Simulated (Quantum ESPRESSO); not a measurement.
# Li2O (Fm-3m): from the cell to the phonon bands

Wanted: phonon bands, density of states and zone-centre response of Li2O (Fm-3m).

Main program and level: Quantum ESPRESSO 7.5; DFT PBE, scalar-relativistic, plane waves, PseudoDojo norm-conserving pseudopotentials.

**What experiment says.**

“Metastable Cation-Disordered Niobium Tungsten Oxides as Li-ion Battery Anode Materials” (2023, arxiv:2306.08735) reports for Li2O, antifluorite, by Raman spectroscopy (reference compound, spectrum in the supplementary information): Raman mode (T2g) about 520 cm⁻¹ [reference compound quoted in passing for comparison; spectrum shown only in the …].

Report form: the programs' logs are mostly left out.

**1. The starting structure**

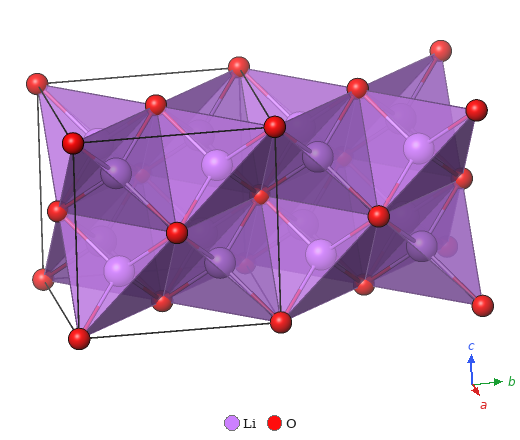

Start, viewed slightly off an axis; lithium purple, oxygen red. 1×2×1 cells are drawn. This picture shows the conventional cell, with its axes. Some periodic images of atoms are drawn too.

**2. A probe with smearing**

A cheap run with smearing and empty bands tells whether the crystal has a gap, which decides between fixed occupations and smearing later on.

File probe.in:

```
 &control
    calculation='scf',
    prefix='x',
    outdir='./tmp',
    pseudo_dir='./pseudo',
    tprnfor=.true.,
    tstress=.true.,
    verbosity='high',
 /
 &system
    ibrav=0,
    nat=3,
    ntyp=2,
    ecutwfc=92.0,
    occupations='smearing',
    smearing='gaussian',
    degauss=0.01,
 /
 &electrons
    conv_thr=1.0d-07,
    mixing_beta=0.7,
    electron_maxstep=100,
 /
ATOMIC_SPECIES
 Li      6.9400  Li.upf
 O      15.9990  O.upf
CELL_PARAMETERS angstrom
    -2.305000000    0.000000000    2.305000000
     0.000000000    2.305000000    2.305000000
    -2.305000000    2.305000000    0.000000000
ATOMIC_POSITIONS crystal
 Li     0.750000000   0.750000000   0.750000000
 Li     0.250000000   0.250000000   0.250000000
 O      0.000000000   0.000000000   0.000000000
K_POINTS automatic
 6 6 6 0 0 0
```

On the command line:

```bash
$ OMP_NUM_THREADS=1 mpirun -n 4 pw.x -nk 4 -in probe.in > probe.out
```

Elapsed: 2.3 s, on 4 MPI ranks of Arm Neoverse V1, shared host; 8.8 s of CPU time.

Numbers from this step:

* volume per atom: 8.164 Å³
* pressure: 0.587 GPa
* gap on the k-mesh: 5.018 eV

A gap of 5.0 eV opens on this mesh, so the crystal is taken as an insulator; the start stands at 0.59 GPa.

**3. Relaxing the cell and atoms**

The relaxation runs at a cutoff a fifth above that of the response, since stress converges more slowly with the basis than frequencies do. Forces and stress are brought to rest with tight thresholds.

File relax.in:

```
 &control
    calculation='vc-relax',
    prefix='x',
    outdir='./tmp',
    pseudo_dir='./pseudo',
    tprnfor=.true.,
    tstress=.true.,
    forc_conv_thr=2.0d-05,
    etot_conv_thr=1.0d-07,
    nstep=40,
 /
 &system
    ibrav=0,
    nat=3,
    ntyp=2,
    ecutwfc=110,
    occupations='fixed',
    nbnd=8,
 /
 &electrons
    conv_thr=1.0d-11,
    mixing_beta=0.7,
    electron_maxstep=100,
 /
 &ions
 /
 &cell
    press_conv_thr=0.2,
 /
ATOMIC_SPECIES
 Li      6.9400  Li.upf
 O      15.9990  O.upf
CELL_PARAMETERS angstrom
    -2.305000000    0.000000000    2.305000000
     0.000000000    2.305000000    2.305000000
    -2.305000000    2.305000000    0.000000000
ATOMIC_POSITIONS crystal
 Li     0.750000000   0.750000000   0.750000000
 Li     0.250000000   0.250000000   0.250000000
 O      0.000000000   0.000000000   0.000000000
K_POINTS automatic
 8 8 8 0 0 0
```

On the command line:

```bash
$ OMP_NUM_THREADS=1 mpirun -n 4 pw.x -nk 4 -in relax.in > relax.out
```

The job ended after 24 s (4 MPI ranks).

Step by step:

```
step  energy less that of the first step (eV)  largest force (eV/Å)  pressure (GPa)  volume (Å³)
   1                                   0.0000                0.0000            0.66        24.49
   2                                  -0.0003                0.0000            0.38        24.58
   3                                  -0.0004                0.0000            0.09        24.67
   4                                  -0.0004                0.0000            0.00        24.69
   5                                  -0.0004                0.0000            0.00        24.69
   6                                  -0.0004                0.0000            0.00        24.69
```

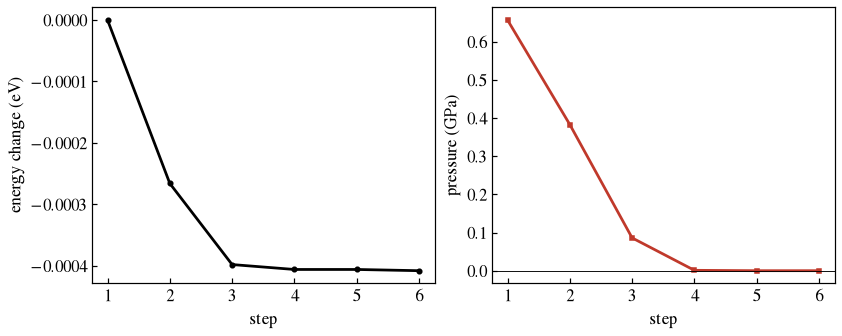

Energy and pressure along the relaxation.

```csv
"conventional cell, symmetrised",before,after,change
a (Å),4.610,4.622,+0.3 %
b (Å),4.610,4.622,+0.3 %
c (Å),4.610,4.622,+0.3 %
volume (Å³/atom),8.16,8.23,+0.8 %
```

Final coordinates:

```
CELL_PARAMETERS angstrom
-2.31123 0.00000 2.31123
0.00000 2.31123 2.31123
-2.31123 2.31123 0.00000
ATOMIC_POSITIONS crystal
Li 0.75000 0.75000 0.75000
Li 0.25000 0.25000 0.25000
O 0.00000 0.00000 0.00000
```

The last row of the table of steps is pw.x's closing run on a basis chosen anew for the final cell, so its energy can jump.

Read from the output:

```yaml
volume_per_atom: 8.231 Å³
pressure: 0 GPa
gap_on_the_k_mesh: 5.002 eV
```

The volume changes by +0.8 % from the cell with which this run began.

**4. Self-consistent run for the response**

The response is built on this ground state, so it is converged far tighter than an energy would need. With a gap, occupations are fixed, which also allows the response to an electric field.

File scf.in:

```
 &control
    calculation='scf',
    prefix='x',
    outdir='./tmp',
    pseudo_dir='./pseudo',
    tprnfor=.true.,
    tstress=.true.,
 /
 &system
    ibrav=0,
    nat=3,
    ntyp=2,
    ecutwfc=92.0,
    occupations='fixed',
    nbnd=8,
 /
 &electrons
    conv_thr=1.0d-12,
    mixing_beta=0.7,
    electron_maxstep=100,
 /
ATOMIC_SPECIES
 Li      6.9400  Li.upf
 O      15.9990  O.upf
CELL_PARAMETERS angstrom
    -2.311232852    0.000000000    2.311232852
     0.000000000    2.311232852    2.311232852
    -2.311232852    2.311232852    0.000000000
ATOMIC_POSITIONS crystal
 Li     0.750000000   0.750000000   0.750000000
 Li     0.250000000   0.250000000   0.250000000
 O      0.000000000   0.000000000   0.000000000
K_POINTS automatic
 8 8 8 0 0 0
```

On the command line:

```bash
$ OMP_NUM_THREADS=1 mpirun -n 4 pw.x -nk 4 -in scf.in > scf.out
```

The job ended after 4.6 s (4 MPI ranks).

Numbers from this step:

* pressure: -0.005 GPa

The cell stands at -0.005 GPa, close enough for phonons.

**5. Linear response on the mesh**

Linear response treats each wavevector in the unit cell, with no supercell; the 4×4×4 mesh fixes the range of the force constants to be had.

File ph.in:

```
phonons
 &inputph
    prefix='x',
    outdir='./tmp',
    fildyn='x.dyn',
    tr2_ph=1.0d-18,
    epsil=.true.,
    ldisp=.true.,
    nq1=4,
    nq2=4,
    nq3=4,
 /
```

On the command line:

```bash
$ OMP_NUM_THREADS=1 mpirun -n 4 ph.x -nk 4 -in ph.in > ph.out
```

The job ended after 30 min (4 MPI ranks; 2 h of CPU time).

Numbers from this step:

- miss of the charge sum rule: 2.60e-4 e
- largest acoustic frequency at the zone centre before the sum rule: 3.48 cm⁻¹
- highest optical zone-centre mode (no LO-TO term): 521.6 cm⁻¹
- lowest optical zone-centre mode: 425.8 cm⁻¹
- mean high-frequency dielectric constant: 2.903
- largest Born charge in size (third of the trace): 1.812 e
- lowest mode on the q mesh (acoustic ones at the zone centre apart): 173.9 cm⁻¹

Frequencies (cm⁻¹) at each irreducible wavevector; negative means imaginary. Frequencies by wavevector:

```csv
q (fractions),star,mode 1,mode 2,mode 3,mode 4,mode 5,mode 6,mode 7,mode 8,mode 9
0 0 0,1,3.48,3.48,3.48,425.8,425.8,425.8,521.6,521.6,521.6
0 0 0.25,8,184.3,184.3,258.7,428.1,428.1,499.5,499.5,522,655.4
0 0 -0.5,4,275.7,275.7,396.6,442.4,442.4,456.1,456.1,557.2,559.1
0 0.25 0.25,6,173.9,173.9,327.7,400,400,400.8,549.7,549.7,702.8
0 0.25 -0.5,24,276.6,295,315.1,371.9,377.7,444.7,539,565.9,661.3
0 0.25 -0.25,12,221.6,285.6,370.6,399.9,409.6,444.9,480.7,582.3,630.5
0 -0.5 -0.5,3,217.9,263,263,358.1,358.1,462.1,576.1,576.1,716.2
0.25 -0.5 -0.25,6,235.8,247,364.2,411.8,411.8,453,453,627.8,649.7
```

Born charge (rows field, columns displacement), before the sum rule (e), principal values of the symmetric part by kind of site:

```
atom  atoms with these values    low  middle   high   mean
 Li1                        2   0.91    0.91   0.91   0.91
  O3                        1  -1.81   -1.81  -1.81  -1.81
```

In full for O3:

```
-1.81  0.00  0.00
 0.00 -1.81  0.00
 0.00  0.00 -1.81
```

High-frequency dielectric tensor:

```
2.90 0.00 0.00
0.00 2.90 0.00
0.00 0.00 2.90
```

The acoustic modes at Γ come out as far as 3.5 cm⁻¹ from zero, where they should vanish, a small numerical error; the Born charges miss their sum rule by 2.6e-4 e, which is good.

**6. Force constants in real space**

The dynamical matrices of the mesh are Fourier-transformed to force constants in real space, after the long-range dipole part is taken out.

File q2r.in:

```
 &input
    fildyn='x.dyn',
    zasr='simple',
    flfrc='x.fc',
 /
```

On the command line:

```bash
$ q2r.x < q2r.in > q2r.out
```

Elapsed: 0.5 s, on 1 thread.

**7. Interpolated phonon bands**

From the force constants any wavevector is cheap; points of the mesh come back as solved, but for the sum rule and, in polar crystals, the LO-TO term at Γ; the rest is interpolation.

File matdyn.in:

```
 &input
    asr='simple',
    flfrc='x.fc',
    flfrq='x.freq',
    flvec='x.modes',
    q_in_band_form=.true.,
    q_in_cryst_coord=.true.,
 /
8
  0.0000000   0.0000000   0.0000000  12  ! GAMMA
  0.0000000   0.5000000   0.5000000  12  ! X
  0.0000000   0.6250000   0.3750000   1  ! U
 -0.3750000   0.3750000  -0.0000000  12  ! K
  0.0000000   0.0000000   0.0000000  12  ! GAMMA
  0.0000000   0.5000000  -0.0000000  12  ! L
 -0.2500000   0.5000000   0.2500000  12  ! W
  0.0000000   0.5000000   0.5000000   1  ! X
```

On the command line:

```bash
$ matdyn.x -in matdyn.in > matdyn.out
```

Run time: 0.51 s. Hardware: 1 thread.

This step gave:

| Property | Result |
| --- | --- |
| lowest frequency on the path | 0 cm⁻¹ |

Matdyn.x, sum rule simple. Phonon branches along the path, in cm⁻¹:

```
    point  branch 1  branch 2  branch 3  branch 4  branch 5  branch 6  branch 7  branch 8  branch 9
        Γ         0         0         0       426       426       522       522       522       696
        X       218       263       263       358       358       462       576       576       716
        U       230       313       329       340       398       441       547       576       673
jump to K       230       313       329       340       398       441       547       576       673
        Γ         0         0         0       426       426       522       522       522       696
        L       276       276       396       442       442       456       456       557       559
        W       236       247       364       412       412       453       453       628       650
        X       218       263       263       358       358       462       576       576       716
```

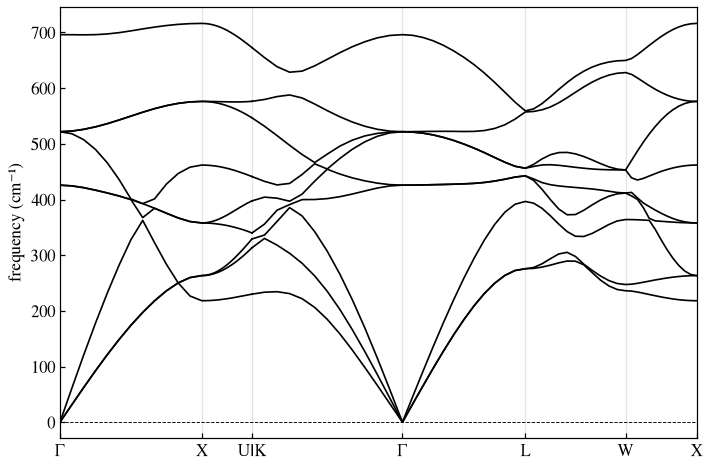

Phonon branches along the path.

All branches are real along the path.

**8. Density of states**

Sums over the zone need many more wavevectors than were solved, so the interpolation is sampled on a dense mesh.

File matdyn.in:

```
 &input
    asr='simple',
    flfrc='x.fc',
    dos=.true.,
    fldos='x.dos',
    nk1=17,
    nk2=17,
    nk3=17,
    deltaE=1.0,
 /
```

On the command line:

```bash
$ matdyn.x -in matdyn.in > matdyn.out
```

Elapsed: 19 s, on 1 thread.

Read from the output:

* share of modes beyond 3i cm⁻¹ on the dense interpolated mesh: 0
* zero-point energy per atom: 78.4 meV
* heat capacity at 300 K: 17.79 J/(mol atoms K)
* vibrational entropy at 300 K: 12.97 J/(mol atoms K)

The phonon density of states has structure finer than the step of the table below, so its rows give means over 25 cm⁻¹, whole bins alone (the curve runs from 0 to 716 cm⁻¹). Peaks (cm⁻¹: height): total 244.0: 0.0253, 340.0: 0.0207, 404.0: 0.0396, 444.0: 0.0391, 484.0: 0.0183, 576.0: 0.0212, 648.0: 0.0134; Li 244.0: 0.0199, 260.0: 0.0177, 408.0: 0.0181, 460.0: 0.0223, 484.0: 0.0166, 576.0: 0.0202, 648.0: 0.0115; O 280.0: 0.0102, 384.0: 0.0223, 404.0: 0.0223, 444.0: 0.0233.

Tetrahedra. Phonon density of states against wavenumber; means over each step; values in 1/cm⁻¹/cell:

```csv
wavenumber (cm⁻¹),total,Li,O
25,2.4e-5,1.1e-5,1.1e-5
50,2.0e-4,9.4e-5,1.1e-4
75,5.5e-4,2.5e-4,2.9e-4
100,0.00101,4.7e-4,5.3e-4
125,0.00171,8.1e-4,9.0e-4
150,0.00262,0.00127,0.00135
175,0.00393,0.00196,0.00197
200,0.00590,0.00310,0.00280
225,0.0127,0.00864,0.00402
250,0.0224,0.0169,0.00553
275,0.0214,0.0131,0.00833
300,0.0172,0.00903,0.00813
325,0.0117,0.00638,0.00534
350,0.0181,0.00795,0.0102
375,0.0275,0.0102,0.0173
400,0.0347,0.0150,0.0197
425,0.0229,0.0132,0.00968
450,0.0302,0.0167,0.0135
475,0.0117,0.0107,0.00104
500,0.0146,0.0139,6.8e-4
525,0.0147,0.0146,1.5e-4
550,0.0163,0.0158,4.9e-4
575,0.0189,0.0179,9.7e-4
600,0.0108,0.0101,7.2e-4
625,0.00887,0.00770,0.00117
650,0.0125,0.0106,0.00189
675,0.0105,0.00832,0.00212
700,0.00615,0.00516,9.8e-4
```

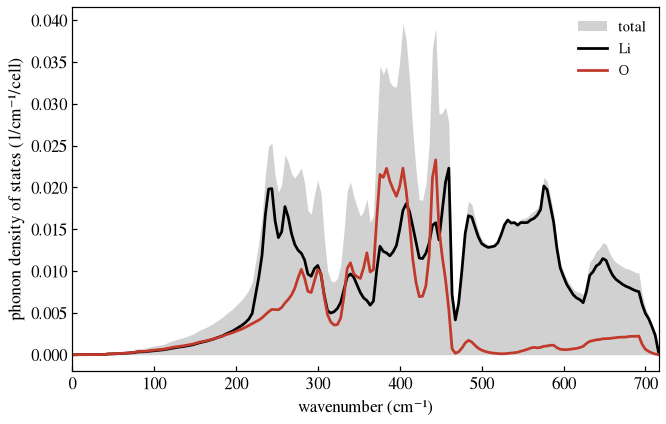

Phonon density of states, plotted against wavenumber.

Harmonic thermodynamic functions per atom, summed over the density of states scaled to three modes an atom; melting is ignored. Thermodynamic functions:

```
T (K)  F_vib (meV/atom)  S (J/mol-atom/K)  C_V (J/mol-atom/K)
    0              78.4                 0                   0
   50             78.39              0.12               0.444
  100             78.09             1.282               3.791
  200             74.13             6.755               12.61
  300             63.88             12.97               17.79
  400             47.51             18.49               20.45
  500             25.83             23.22                21.9
  600              -0.4              27.3               22.76
  700            -30.58             30.85               23.31
  800            -64.21             33.99               23.68
  900            -100.9             36.79               23.93
 1000            -140.4             39.33               24.12
```

At 300 K the heat capacity has reached 71 % of the Dulong-Petit value.

**9. Zone-centre analysis**

A rigid shift of the crystal must cost nothing, but grids and finite bases break this; the acoustic sum rule is imposed before the matrix is diagonalised again. With Born charges the intensities follow, and the static dielectric tensor.

File dynmat.in:

```
 &input
    fildyn='x.dyn1',
    asr='simple',
    fileig='dynmat.eig',
    lperm=.true.,
 /
```

On the command line:

```bash
$ dynmat.x -in dynmat.in > dynmat.out
```

The job ended after 0.45 s (1 thread).

This step gave:

```yaml
highest_optical_zone_centre_mode_no_lo_to_term: 521.8 cm⁻¹
mean_static_dielectric_constant: 7.760
```

Unit eigenvectors of the mass-weighted matrix after the sum rule; no LO-TO term. Modes at Γ, with each element's share of the kinetic energy:

| mode | frequency (cm⁻¹) | symmetry | Li % | O % |
| --- | --- | --- | --- | --- |
| 1 | 0.0 | acoustic | 46 | 54 |
| 2 | 0.0 | acoustic | 46 | 54 |
| 3 | 0.0 | acoustic | 46 | 54 |
| 4 | 425.8 | T1u | 54 | 46 |
| 5 | 425.8 | T1u | 54 | 46 |
| 6 | 425.8 | T1u | 54 | 46 |
| 7 | 521.8 | T2g | 100 | 0 |
| 8 | 521.8 | T2g | 100 | 0 |
| 9 | 521.8 | T2g | 100 | 0 |

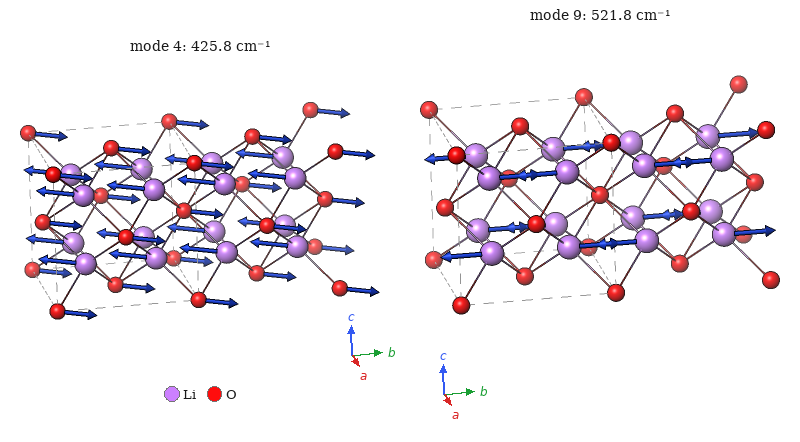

Displacement patterns of modes 4 and 9 at Γ; arrows are exaggerated. 1×2×1 conventional cells are drawn. Some periodic images of atoms are drawn too.

Degenerate modes summed, no LO-TO term. Lines of the infrared spectrum (strongest = 100):

```
position (cm⁻¹)  lines merged  label  IR intensity, relative
            426             3    T1u                     100
            522             3    T2g                     0.0
```

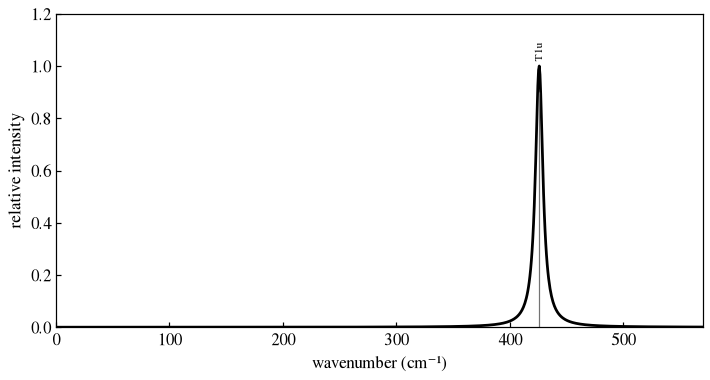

The infrared spectrum, broadened with Lorentzians of width 8 cm⁻¹; bars mark the lines.

Static dielectric tensor (ions relaxed, fixed cell):

```
7.76 0.00 0.00
0.00 7.76 0.00
0.00 0.00 7.76
```

The rule moves no optical mode by more than 0.2 cm⁻¹.

**10. A frozen mode**

The atoms are moved along one mode, by 0.015 Å at most in any Cartesian component, and the restoring forces give its frequency without the response code: a check of the response kernel of this functional.

File frozen.in:

```
 &control
    calculation='scf',
    prefix='x',
    outdir='./tmp',
    pseudo_dir='./pseudo',
    tprnfor=.true.,
 /
 &system
    ibrav=0,
    nat=3,
    ntyp=2,
    ecutwfc=92.0,
    occupations='fixed',
    nbnd=8,
 /
 &electrons
    conv_thr=1.0d-11,
    mixing_beta=0.7,
    electron_maxstep=100,
 /
ATOMIC_SPECIES
 Li      6.9400  Li.upf
 O      15.9990  O.upf
CELL_PARAMETERS angstrom
    -2.311232852    0.000000000    2.311232852
     0.000000000    2.311232852    2.311232852
    -2.311232852    2.311232852    0.000000000
ATOMIC_POSITIONS crystal
 Li     0.746754979   0.753245021   0.753245021
 Li     0.253245021   0.246754979   0.246754979
 O      0.000000000   0.000000000   0.000000000
K_POINTS automatic
 8 8 8 0 0 0
```

On the command line:

```bash
$ OMP_NUM_THREADS=1 mpirun -n 4 pw.x -nk 4 -in frozen.in > frozen.out
```

Wall time 9 s (4 MPI ranks); 36 s of CPU time.

Numbers from this step:

* gap on the k-mesh: 4.974 eV
* frequency from the forces: 521.9 cm⁻¹
* frequency from linear response: 521.8 cm⁻¹

The forces give 521.9 cm⁻¹ against 521.8 cm⁻¹ from linear response after the sum rule.

**11. A frozen mode**

frozen.in: that of step 10 with these lines changed.

```diff
@@ -28,5 +28,5 @@
 ATOMIC_POSITIONS crystal
- Li     0.746754979   0.753245021   0.753245021
- Li     0.253245021   0.246754979   0.246754979
- O      0.000000000   0.000000000   0.000000000
+ Li     0.754170342   0.746843287   0.746666670
+ Li     0.254170342   0.246843287   0.246666670
+ O     -0.003617820   0.002738653   0.002892065
 K_POINTS automatic
```

It took 26 s on 4 MPI ranks; 1.7 min of CPU time.

Read from the output:

- gap on the k-mesh: 5.000 eV
- frequency from the forces: 425.8 cm⁻¹
- frequency from linear response: 425.8 cm⁻¹

The forces give 425.8 cm⁻¹ against 425.8 cm⁻¹ from linear response after the sum rule.

**12. Sum rules set otherwise: a sum rule for molecules or wires on a crystal**

This rule also removes rotations, which suits molecules and not a crystal; it is tried to see the harm.

File dynmat.in:

```
 &input
    fildyn='x.dyn1',
    asr='zero-dim',
    fileig='dynmat.eig',
    lperm=.true.,
 /
```

On the command line:

```bash
$ dynmat.x -in dynmat.in > dynmat.out
```

The job ended after 0.45 s (1 thread).

The program raised no error, yet the settings are not those of a careful run.

The fault: a sum rule for molecules or wires on a crystal; 2 optical modes are projected out to zero frequency, as if they were rotations, and the static dielectric tensor is spoilt.

For a crystal the rule has to be 'simple' or 'crystal'.

Zone-centre frequencies as printed; negative means imaginary. Modes:

```csv
mode,frequency (cm⁻¹)
1,0
2,0
3,0
4,0
5,0
6,425.9
7,484.8
8,484.8
9,521.6
```

**13. Sum rules set otherwise (asr crystal)**

The rule can be imposed in more than one way; the choices should agree where the raw error is small.

File dynmat.in:

```
 &input
    fildyn='x.dyn1',
    asr='crystal',
    fileig='dynmat.eig',
    lperm=.true.,
 /
```

On the command line:

```bash
$ dynmat.x -in dynmat.in > dynmat.out
```

Run time: 0.45 s. Hardware: 1 thread.

Numbers from this step:

| Item | Value |
| --- | --- |
| highest optical zone-centre mode (no LO-TO term) | 521.6 cm⁻¹ |
| lowest optical zone-centre mode | 425.9 cm⁻¹ |
| mean static dielectric constant | 7.757 |

Zone-centre frequencies as printed; negative means imaginary. Modes:

```csv
mode,frequency (cm⁻¹)
1,0
2,0
3,0
4,425.9
5,425.9
6,425.9
7,521.6
8,521.6
9,521.6
```

Against the first rule no mode moves by more than 0.2 cm⁻¹.

**14. Modes along a direction of q (1 0 0)**

A longitudinal polar mode sets up a macroscopic field that stiffens it; the term hangs on the direction from which q goes to zero.

File dynmat.in:

```
 &input
    fildyn='x.dyn1',
    asr='simple',
    fileig='dynmat.eig',
    q(1)=1.0,
    q(2)=0.0,
    q(3)=0.0,
 /
```

On the command line:

```bash
$ dynmat.x -in dynmat.in > dynmat.out
```

Wall time 0.45 s (1 thread).

Numbers from this step:

```yaml
highest_mode_moved_by_the_lo_to_term: 696.1 cm⁻¹
```

Zone-centre frequencies as printed; negative means imaginary. Modes:

| mode | frequency (cm⁻¹) |
| --- | --- |
| 1 | 0 |
| 2 | 0 |
| 3 | 0 |
| 4 | 425.8 |
| 5 | 425.8 |
| 6 | 521.8 |
| 7 | 521.8 |
| 8 | 521.8 |
| 9 | 696.1 |

The field moves one mode, from 426 to 696 cm⁻¹; the others stay.

[end of part 1 of 2]

[Host names and launcher messages were left out of these logs when they were recorded.]

[Logs are printed without paths, hosts, clocks, repeated set-up lines and the standing remarks that a program may print on its own settings, such as how far it seeks lower states.]

[Hosts, paths, dates, database ids (printed as entryN), source tags and the programs' standing remarks are cut or masked in the printed files.]
